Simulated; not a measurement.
# TiAl2O5 (Cmcm): the host for defect calculations

Aim: the runs on the perfect crystal TiAl2O5 (Cmcm) that a defect calculation needs first.

Program: an electronic-structure code. Level of theory: plane-wave PAW DFT, PBEsol; relaxation of the defect-free supercell from random displacements, a test of the host's stability. Results are calculated unless marked as measured.

## 1. Set-up

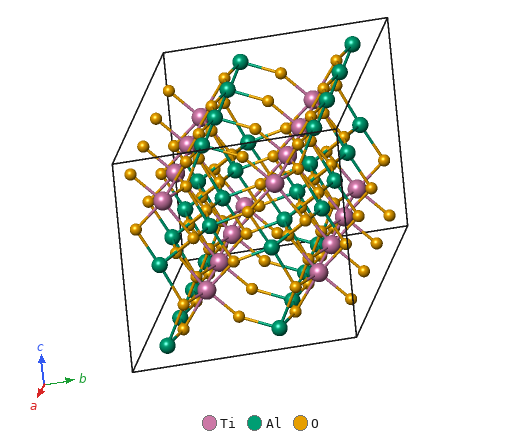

The starting structure, seen slightly off an axis (titanium pink, aluminium teal, oxygen orange).

The cell holds 128 atoms: 16 Ti, 32 Al and 80 O. Its edges and angles: a = 14.415 Å, b = 10.030 Å, c = 9.641 Å, α = 90.0°, β = 90.0°, γ = 111.1°.

## 2. Defect free supercell relaxed from displaced atoms

The input displaces the atoms at random before the relaxation, so that it can leave a symmetric saddle if there is one.

pristine.rattled/input.yaml

```yaml
crystal:
  lattice:
    - [-14.4153777015, 0.0, 0.0]
    - [3.6038444254, -9.3604646758, 0.0]
    - [0.0, 0.0, 9.6414942157]
  atoms:
    - { symbol: Ti, position: [0.0787786368, 0.3151145474, 0.25] }
    - { symbol: Ti, position: [0.1712213632, 0.1848854526, 0.75] }
    - { symbol: Al, position: [0.0898093744, 0.3592374975, 0.9438502108] }
    - { symbol: Al, position: [0.1601906256, 0.1407625025, 0.0561497892] }
    - { symbol: Al, position: [0.0898093744, 0.3592374975, 0.5561497892] }
    - { symbol: Al, position: [0.1601906256, 0.1407625025, 0.4438502108] }
    - { symbol: O, position: [0.0469123533, 0.1876494132, 0.0667433392] }
    - { symbol: O, position: [0.2030876467, 0.3123505868, 0.9332566608] }
    - { symbol: O, position: [0.2030876467, 0.3123505868, 0.5667433392] }
    - { symbol: O, position: [0.0469123533, 0.1876494132, 0.4332566608] }
    - { symbol: O, position: [0.1138303258, 0.4553213032, 0.1176034057] }
    - { symbol: O, position: [0.1361696742, 0.0446786968, 0.8823965943] }
    - { symbol: O, position: [0.1839461006, 0.2357844022, 0.25] }
    - { symbol: O, position: [0.0660538994, 0.2642155977, 0.75] }
    - { symbol: O, position: [0.1138303258, 0.4553213032, 0.3823965943] }
    - { symbol: O, position: [0.1361696742, 0.0446786968, 0.6176034057] }
    - { symbol: Ti, position: [0.0787786368, 0.8151145474, 0.25] }
    - { symbol: Ti, position: [0.1712213632, 0.6848854526, 0.75] }
    - { symbol: Al, position: [0.0898093744, 0.8592374975, 0.9438502108] }
    - { symbol: Al, position: [0.1601906256, 0.6407625025, 0.0561497892] }
    - { symbol: Al, position: [0.0898093744, 0.8592374975, 0.5561497892] }
    - { symbol: Al, position: [0.1601906256, 0.6407625025, 0.4438502108] }
    - { symbol: O, position: [0.0469123533, 0.6876494132, 0.0667433392] }
    - { symbol: O, position: [0.2030876467, 0.8123505868, 0.9332566608] }
    - { symbol: O, position: [0.2030876467, 0.8123505868, 0.5667433392] }
    - { symbol: O, position: [0.0469123533, 0.6876494132, 0.4332566608] }
    - { symbol: O, position: [0.1138303258, 0.9553213032, 0.1176034057] }
    - { symbol: O, position: [0.1361696742, 0.5446786968, 0.8823965943] }
    - { symbol: O, position: [0.1839461006, 0.7357844022, 0.25] }
    - { symbol: O, position: [0.0660538994, 0.7642155978, 0.75] }
[... 92 atom lines left out ...]
    - { symbol: O, position: [0.8638303258, 0.9553213032, 0.1176034057] }
    - { symbol: O, position: [0.8861696742, 0.5446786968, 0.8823965943] }
    - { symbol: O, position: [0.9339461006, 0.7357844022, 0.25] }
    - { symbol: O, position: [0.8160538994, 0.7642155978, 0.75] }
    - { symbol: O, position: [0.8638303258, 0.9553213032, 0.3823965943] }
    - { symbol: O, position: [0.8861696742, 0.5446786968, 0.6176034057] }
basis:
  ecutwfc: 420
  xc_grid: 2
hamiltonian:
  xc: pbesol
kpoints:
  mp_grid: { grid: [1, 1, 1] }
scf:
  occupations: { method: fermi_dirac, width: 0.01 }
  max_iter: 80
output:
  forces: true
relax:
  f_tol: 0.01
  max_steps: 120
  random_displacement: { amplitude: 0.08, seed: 57 }
checkpoint:
  write: "../pristine.rattled.run"
  compress: false
  write_wavefunctions: false
  write_every: 100000
```

Started as:

```bash
$ dft run input.yaml --threads 4 --pin off --max-ram 7536MiB --backend cpu --events-out ev --progress --plain --runs-dir out
```

Numbers of over 12 decimals in the logs are rounded to 6 here.

Output:

```text
[... repeated set-up lines and file paths are left out, and long positions are rounded to six places ...]
Engine: dft, aarch64-unknown-linux-gnu
Pseudopotentials: kind: paw
Pseudopotential: Ti, paw, valence charge 12, recommended cutoff 420 eV (normal), Ti.paw
Pseudopotential: Al, paw, valence charge 3, recommended cutoff 420 eV (normal), Al.paw
Pseudopotential: O, paw, valence charge 6, recommended cutoff 420 eV (normal), O.paw
Functional definition: PBEsol
  exchange = pbesol_x
  correlation = pbesol_c
Crystal: 128 atoms, lattice volume = 1300.971 Å³
Basis set: ecut = 420 eV, 25385 PW (Γ), exchange–correlation on 200×144×144 points (8 copies of the dense FFT grid, shifted against one another)
Bands: 512, of which v1, the nominal top of the filled ones, is band 384 counted from 1 (383 counted from 0)
Symmetry: 1 space group operations
k-points: 1
Non-local potential: Ti, projectors of the file, l = 0: 3, l = 1: 2, l = 2: 3, l = 3: 1
Non-local potential: Al, projectors of the file, l = 0: 2, l = 1: 2, l = 2: 1
Non-local potential: O, projectors of the file, l = 0: 2, l = 1: 2, l = 2: 1
PAW form: soft (Blöchl's): semilocal exchange-correlation on the pseudo side does not see the compensation charge
PAW frozen core: Ti, regenerated for the run's functional, and the local potential with it (the file was generated under x = pbe(κ = 0.804, μ = 0.219515), c = pbe(β = 0.066725))
PAW frozen core: Al, regenerated for the run's functional, and the local potential with it (the file was generated under x = pbe(κ = 0.804, μ = 0.219515), c = pbe(β = 0.066725))
PAW frozen core: O, regenerated for the run's functional, and the local potential with it (the file was generated under x = pbe(κ = 0.804, μ = 0.219515), c = pbe(β = 0.066725))
PAW one-centre angular grid: Ti, 590 points (default); XC on 64 Gauss nodes
PAW one-centre angular grid: Al, 110 points (default); XC on 64 Gauss nodes
PAW one-centre angular grid: O, 110 points (default); XC on 64 Gauss nodes
Initial density: superposition of atomic densities (neutral atoms: chi_scale 0, normalization atom), corrected by the library's trained network
Initial wavefunctions: pseudopotential atomic-orbital guess
Functional: x = pbesol(κ = 0.804, μ = 0.123457), c = pbesol(β = 0.046)
SCF iter   1: F=—  HF=-101418.820807 eV  |F-HF|=—  |Δ(HF+E_count)|=         —  Δρ=1.59e-2  dr2=2.66e0  ethr=1.77e-3  ⟨swp⟩=6.0  Hψ=2012  notcnv=0  defer=97
preconditioner: auto → Resta (q_TF=auto, 2.499 Å⁻¹)  ε∞=5.3  [insulator: Δε(μ)=2.446 eV  Ē_g=12.630 eV  σ=0.010 eV  W_gap=1.00  n_scr=332 (ndim 8)  ℏωp=26.0 eV  f_vac=0.053  D(μ)=0.00/eV (n_scr^D=0)  ε∞_Penn≈5.3]
SCF iter   2: F=—  HF=-101418.282056 eV  |F-HF|=—  |Δ(HF+E_count)|=   5.39e-1  Δρ=6.33e-3  dr2=5.78e-1  ethr=3.47e-4  ⟨swp⟩=2.0  Hψ=824  notcnv=0  defer=120
SCF iter   3: F=—  HF=-101418.189660 eV  |F-HF|=—  |Δ(HF+E_count)|=   9.24e-2  Δρ=2.13e-3  dr2=4.76e-2  ethr=7.52e-5  ⟨swp⟩=5.0  Hψ=648  notcnv=0  defer=120
SCF iter   4: F=—  HF=-101418.185182 eV  |F-HF|=—  |Δ(HF+E_count)|=   4.48e-3  Δρ=8.30e-4  dr2=7.12e-3  ethr=6.20e-6  ⟨swp⟩=4.0  Hψ=649  notcnv=0  defer=120
SCF iter   5: F=—  HF=-101418.185877 eV  |F-HF|=—  |Δ(HF+E_count)|=   6.95e-4  Δρ=4.37e-4  dr2=2.70e-3  ethr=9.26e-7  ⟨swp⟩=4.0  Hψ=772  notcnv=0  defer=120
SCF iter   6: F=—  HF=-101418.185588 eV  |F-HF|=—  |Δ(HF+E_count)|=   2.90e-4  Δρ=1.25e-4  dr2=2.09e-4  ethr=3.51e-7  ⟨swp⟩=4.0  Hψ=789  notcnv=0  defer=120
SCF iter   7: F=—  HF=-101418.186730 eV  |F-HF|=—  |Δ(HF+E_count)|=   1.14e-3  Δρ=6.03e-5  dr2=4.60e-5  ethr=2.72e-8  ⟨swp⟩=3.0  Hψ=971  notcnv=0  defer=120
SCF iter   8: F=—  HF=-101418.186750 eV  |F-HF|=—  |Δ(HF+E_count)|=   1.95e-5  Δρ=2.32e-5  dr2=7.94e-6  ethr=5.99e-9  ⟨swp⟩=2.0  Hψ=630  notcnv=0  defer=120
SCF iter   9: F=-101418.186751 eV  HF=-101418.186751 eV  |F-HF|=2.51e-8  |Δ(HF+E_count)|=   1.25e-6  Δρ=1.04e-5  dr2=1.62e-6  ethr=3.26e-10  ⟨swp⟩=4.0  Hψ=1439  notcnv=0
SCF 1 converged in 9 iterations: F = -101418.186751 eV  dr2 = 1.62e-6
  greatest PAW one-centre occupation: 0.999 electrons in one spin orbital (limit 2), on the Ti atom at site 113 (counted from 0), in its partial waves of l = 0
relax step   1: F+E_penalty+E_count = -101418.18675080 eV  Δ(F+E_penalty+E_count) = +0.000e0 eV  max|allowed force component| = 3.704e0 eV/Å  Δτ_max = 0.0000 Å  (9 SCF iters, dr2 threshold 2.50e-6 eV, accepted)
[... the SCF cycles and remarks between the steps are left out from here to the last step ...]
relax step   2: F+E_penalty+E_count = -101423.07673862 eV  Δ(F+E_penalty+E_count) = -4.890e0 eV  max|allowed force component| = 1.954e0 eV/Å  Δτ_max = 0.0879 Å  (7 SCF iters, dr2 threshold 1.00e-4 eV, accepted)
relax step   3: F+E_penalty+E_count = -101425.64606311 eV  Δ(F+E_penalty+E_count) = -2.569e0 eV  max|allowed force component| = 8.084e-2 eV/Å  Δτ_max = 0.0865 Å  (7 SCF iters, dr2 threshold 1.00e-4 eV, accepted)
relax step   4: F+E_penalty+E_count = -101425.65713688 eV  Δ(F+E_penalty+E_count) = -1.107e-2 eV  max|allowed force component| = 7.854e-3 eV/Å  Δτ_max = 0.0140 Å  (8 SCF iters, dr2 threshold 4.08e-7 eV, accepted)
iter 1 solved again at ethr=3.88e-11 eV; its pass at ethr=3.10e-3 eV (dr2=2.98e-7 eV) is discarded
SCF iter   1: F=—  HF=-101425.657094 eV  |F-HF|=—  |Δ(HF+E_count)|=         —  Δρ=5.86e-6  dr2=3.32e-7  ethr=3.88e-11  ⟨swp⟩=2.0  Hψ=1459  notcnv=0  defer=122
SCF iter   2: F=—  HF=-101425.657137 eV  |F-HF|=—  |Δ(HF+E_count)|=   4.34e-5  Δρ=3.55e-6  dr2=1.45e-7  ethr=3.88e-11  ⟨swp⟩=3.0  Hψ=979  notcnv=0  defer=122
SCF iter   3: F=-101425.657137 eV  HF=-101425.657137 eV  |F-HF|=1.32e-8  |Δ(HF+E_count)|=   1.11e-8  Δρ=1.78e-6  dr2=3.39e-8  ethr=1.30e-11  ⟨swp⟩=3.0  Hψ=1283  notcnv=0
SCF 5 converged in 3 iterations: F = -101425.657137 eV  dr2 = 3.39e-8
relax step   5: F+E_penalty+E_count = -101425.65713696 eV  Δ(F+E_penalty+E_count) = -7.704e-8 eV  max|allowed force component| = 7.874e-3 eV/Å  Δτ_max = 0.0000 Å  (3 SCF iters, accepted)
SCF converged after 3 iterations
Free energy (F): -101425.657137 eV
Harris-Foulkes:  -101425.657137 eV  (|F-HF|=1.32e-8)
Internal energy: -101425.657137 eV  (E = F + TS)
E sigma→0 (E₀):  -101425.657137 eV
Fermi energy:    8.335326 eV
--- Per-component energies (eV) ---
  E_band       = -3714.919323
  E_kinetic    = 19383.353047
  E_local      = -49209.279570  (includes V_loc(G=0)·N_el)
  E_nonlocal   = 4219.867949
  E_hartree    = 19026.640683
  E_xc         = -8733.441888
  E_vxc        = -10487.285968  (∫ρ·V_xc dr)
  E_paw        = -43091.421628  (= ΣΔE_a)
  E_vpaw       = -5675.044794  (= ΣTr[D̂ρ^β])
  E_aug_tail   = 0.200562  (compensation charges beyond the density's cutoff)
[...]
atom  28  O     -0.00191876     0.00148832    -0.00016079
  atom  29  O     -0.00353684     0.00049230     0.00129596
  atom  30  O     -0.00284202     0.00008834     0.00115506
  atom  31  O      0.00221703     0.00135060     0.00064635
  atom  32  O     -0.00133321     0.00055110    -0.00021030
  atom  33  Ti     0.00068087    -0.00244488     0.00193332
  atom  34  Ti    -0.00047399     0.00112412    -0.00078603
  atom  35  Al    -0.00004036    -0.00071446    -0.00152107
  atom  36  Al    -0.00007240     0.00282663     0.00034264
  atom  37  Al     0.00007254    -0.00156092     0.00242507
  atom  38  Al     0.00111475    -0.00010465    -0.00134178
  atom  39  O      0.00003830    -0.00021107     0.00054806
  atom  40  O     -0.00022701    -0.00162209    -0.00103482
[...]
atom 117  Al    -0.00108140     0.00026341    -0.00206056
  atom 118  Al     0.00114582     0.00121426     0.00357206
  atom 119  O     -0.00111350     0.00025360     0.00023563
  atom 120  O     -0.00268269     0.00141645     0.00004941
  atom 121  O      0.00032537     0.00201710     0.00059456
  atom 122  O     -0.00001629     0.00034930     0.00161927
  atom 123  O      0.00177162     0.00071757    -0.00194307
  atom 124  O     -0.00227865     0.00127154     0.00290874
  atom 125  O     -0.00039328    -0.00041662    -0.00041673
  atom 126  O     -0.00017396     0.00018323     0.00167336
  atom 127  O      0.00001674    -0.00000721     0.00024192
  atom 128  O     -0.00192807     0.00174311    -0.00050741
  max |Σ_I F_I| component: 3.02e-5 eV/Å
--- Relaxed structure (5 steps of the walk, 5 accepted, 0 SCFs on fresh bases) ---
  F+E_penalty+E_count = -101425.65713696 eV   max|allowed force component| = 7.874e-3 eV/Å
  atoms:
    - { symbol: Ti, position: [0.079141, 0.315637, 0.250366] }
    - { symbol: Ti, position: [0.171359, 0.185205, 0.750346] }
    - { symbol: Al, position: [0.090019, 0.359565, 0.944224] }
    - { symbol: Al, position: [0.160463, 0.141288, 0.056527] }
    - { symbol: Al, position: [0.090029, 0.359539, 0.556533] }
    - { symbol: Al, position: [0.160518, 0.141305, 0.444173] }
    - { symbol: O, position: [0.047192, 0.188152, 0.067105] }
    - { symbol: O, position: [0.203301, 0.312724, 0.933646] }
    - { symbol: O, position: [0.203340, 0.312700, 0.567059] }
    - { symbol: O, position: [0.047217, 0.188140, 0.433654] }
    - { symbol: O, position: [0.113982, 0.455758, 0.117947] }
    - { symbol: O, position: [0.136435, 0.045115, 0.882778] }
    - { symbol: O, position: [0.184202, 0.236105, 0.250369] }
    - { symbol: O, position: [0.066302, 0.264784, 0.750313] }
    - { symbol: O, position: [0.114002, 0.455731, 0.382796] }
    - { symbol: O, position: [0.136541, 0.045102, 0.617896] }
    - { symbol: Ti, position: [0.079115, 0.815613, 0.250333] }
    - { symbol: Ti, position: [0.171414, 0.685199, 0.750366] }
    - { symbol: Al, position: [0.090014, 0.859541, 0.944157] }
    - { symbol: Al, position: [0.160488, 0.641345, 0.056536] }
    - { symbol: Al, position: [0.090057, 0.859539, 0.556482] }
    - { symbol: Al, position: [0.160496, 0.641280, 0.444185] }
    - { symbol: O, position: [0.047169, 0.688135, 0.067049] }
    - { symbol: O, position: [0.203313, 0.812722, 0.933633] }
    - { symbol: O, position: [0.203342, 0.812680, 0.567019] }
    - { symbol: O, position: [0.047201, 0.688112, 0.433602] }
    - { symbol: O, position: [0.113953, 0.955711, 0.117881] }
    - { symbol: O, position: [0.136464, 0.545123, 0.882811] }
    - { symbol: O, position: [0.184193, 0.736083, 0.250279] }
    - { symbol: O, position: [0.066339, 0.764764, 0.750289] }
    - { symbol: O, position: [0.114075, 0.955742, 0.382751] }
    - { symbol: O, position: [0.136512, 0.545101, 0.617923] }
    - { symbol: Ti, position: [0.329142, 0.315564, 0.250303] }
    - { symbol: Ti, position: [0.421356, 0.185177, 0.750358] }
    - { symbol: Al, position: [0.340000, 0.359489, 0.944178] }
    - { symbol: Al, position: [0.410488, 0.141272, 0.056526] }
    - { symbol: Al, position: [0.340029, 0.359501, 0.556467] }
    - { symbol: Al, position: [0.410492, 0.141229, 0.444181] }
    - { symbol: O, position: [0.297161, 0.188072, 0.067061] }
    - { symbol: O, position: [0.453294, 0.312641, 0.933665] }
    - { symbol: O, position: [0.453304, 0.312652, 0.567092] }
    - { symbol: O, position: [0.297216, 0.188097, 0.433559] }
    - { symbol: O, position: [0.363996, 0.455694, 0.117898] }
    - { symbol: O, position: [0.386521, 0.045072, 0.882786] }
    - { symbol: O, position: [0.434222, 0.236044, 0.250283] }
    - { symbol: O, position: [0.316292, 0.264709, 0.750396] }
    - { symbol: O, position: [0.364018, 0.455679, 0.382743] }
    - { symbol: O, position: [0.386463, 0.045061, 0.617906] }
    - { symbol: Ti, position: [0.329134, 0.815568, 0.250314] }
    - { symbol: Ti, position: [0.421411, 0.685154, 0.750346] }
    - { symbol: Al, position: [0.340038, 0.859503, 0.944140] }
    - { symbol: Al, position: [0.410483, 0.641257, 0.056485] }
    - { symbol: Al, position: [0.340045, 0.859503, 0.556501] }
    - { symbol: Al, position: [0.410468, 0.641217, 0.444158] }
    - { symbol: O, position: [0.297186, 0.688105, 0.067010] }
    - { symbol: O, position: [0.453343, 0.812650, 0.933598] }
    - { symbol: O, position: [0.453309, 0.812618, 0.567077] }
    - { symbol: O, position: [0.297196, 0.688095, 0.433575] }
    - { symbol: O, position: [0.364006, 0.955693, 0.117914] }
    - { symbol: O, position: [0.386472, 0.545044, 0.882753] }
    - { symbol: O, position: [0.434192, 0.735989, 0.250260] }
    - { symbol: O, position: [0.316320, 0.764726, 0.750392] }
    - { symbol: O, position: [0.364091, 0.955677, 0.382769] }
    - { symbol: O, position: [0.386483, 0.545052, 0.617898] }
    - { symbol: Ti, position: [0.579145, 0.315561, 0.250326] }
    - { symbol: Ti, position: [0.671361, 0.185169, 0.750299] }
    - { symbol: Al, position: [0.590000, 0.359463, 0.944128] }
    - { symbol: Al, position: [0.660472, 0.141221, 0.056486] }
    - { symbol: Al, position: [0.590001, 0.359493, 0.556485] }
    - { symbol: Al, position: [0.660466, 0.141205, 0.444122] }
[...]
- { symbol: Ti, position: [0.579110, 0.815522, 0.250275] }
    - { symbol: Ti, position: [0.671419, 0.685151, 0.750294] }
    - { symbol: Al, position: [0.590050, 0.859473, 0.944106] }
    - { symbol: Al, position: [0.660496, 0.641209, 0.056447] }
    - { symbol: Al, position: [0.590006, 0.859480, 0.556453] }
    - { symbol: Al, position: [0.660490, 0.641252, 0.444123] }
[...]
- { symbol: Ti, position: [0.829120, 0.315544, 0.250334] }
    - { symbol: Ti, position: [0.921375, 0.185208, 0.750310] }
    - { symbol: Al, position: [0.839998, 0.359494, 0.944152] }
    - { symbol: Al, position: [0.910494, 0.141265, 0.056495] }
    - { symbol: Al, position: [0.839990, 0.359504, 0.556486] }
    - { symbol: Al, position: [0.910503, 0.141294, 0.444140] }
[...]
- { symbol: O, position: [0.863974, 0.455688, 0.382734] }
    - { symbol: O, position: [0.886515, 0.045097, 0.617865] }
    - { symbol: Ti, position: [0.829119, 0.815593, 0.250312] }
    - { symbol: Ti, position: [0.921432, 0.685194, 0.750269] }
    - { symbol: Al, position: [0.840046, 0.859514, 0.944109] }
    - { symbol: Al, position: [0.910471, 0.641217, 0.056466] }
    - { symbol: Al, position: [0.840033, 0.859521, 0.556496] }
    - { symbol: Al, position: [0.910491, 0.641287, 0.444076] }
    - { symbol: O, position: [0.797198, 0.688091, 0.067020] }
    - { symbol: O, position: [0.953313, 0.812681, 0.933546] }
    - { symbol: O, position: [0.953355, 0.812730, 0.567003] }
    - { symbol: O, position: [0.797193, 0.688105, 0.433585] }
    - { symbol: O, position: [0.864057, 0.955697, 0.117875] }
    - { symbol: O, position: [0.886477, 0.545073, 0.882714] }
    - { symbol: O, position: [0.934188, 0.736025, 0.250356] }
    - { symbol: O, position: [0.816336, 0.764725, 0.750233] }
    - { symbol: O, position: [0.864010, 0.955704, 0.382747] }
    - { symbol: O, position: [0.886484, 0.545103, 0.617835] }
```

Wall time 2.4 min (4 threads of Arm Neoverse N1, shared host); peak memory 2 GiB; 9.3 min of CPU time.

Step by step:

| step | energy less that of the first step (eV) | largest force component (eV/Å) |
| --- | --- | --- |
| 1 | 0.0000 | 3.7041 |
| 2 | -4.8900 | 1.9539 |
| 3 | -7.4593 | 0.0808 |
| 4 | -7.4704 | 0.0079 |
| 5 | -7.4704 | 0.0079 |

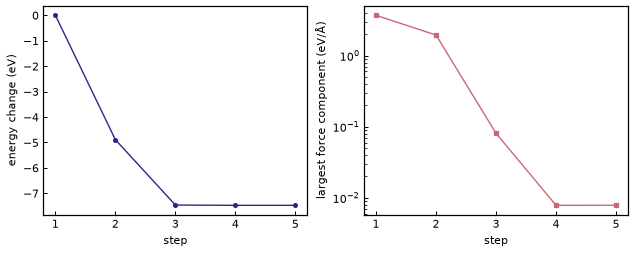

Energy and largest force along the relaxation.

The relaxation ends 58 meV an atom lower than the displaced start, with a largest force component of 0.0079 eV/Å.

## 3. Results

```yaml
symmetric_supercell_less_the_displaced_and_relaxed_one: 0.000 eV
```

In words: The energy fell by 7.470 eV from the randomly displaced start; the atoms end within 0.005 Å of the sites as typed, once the mean shift is taken out. The displaced cell ends within 0.01 eV of the symmetric one, so no lower structure shows in this supercell. All at zero temperature.

[Logs are printed without paths, hosts, clocks, repeated set-up lines and the standing remarks that a program may print on its own settings, such as how far it seeks lower states.]

[Hosts, paths, dates, database ids (printed as entryN), source tags and the programs' standing remarks are cut or masked in the printed files.]

[Runs of the host that timed out are not shown.]

[For some hosts the program warned that the k-mesh of the response run may be too coarse for force constants and the static dielectric constant; such warnings are not always shown.]
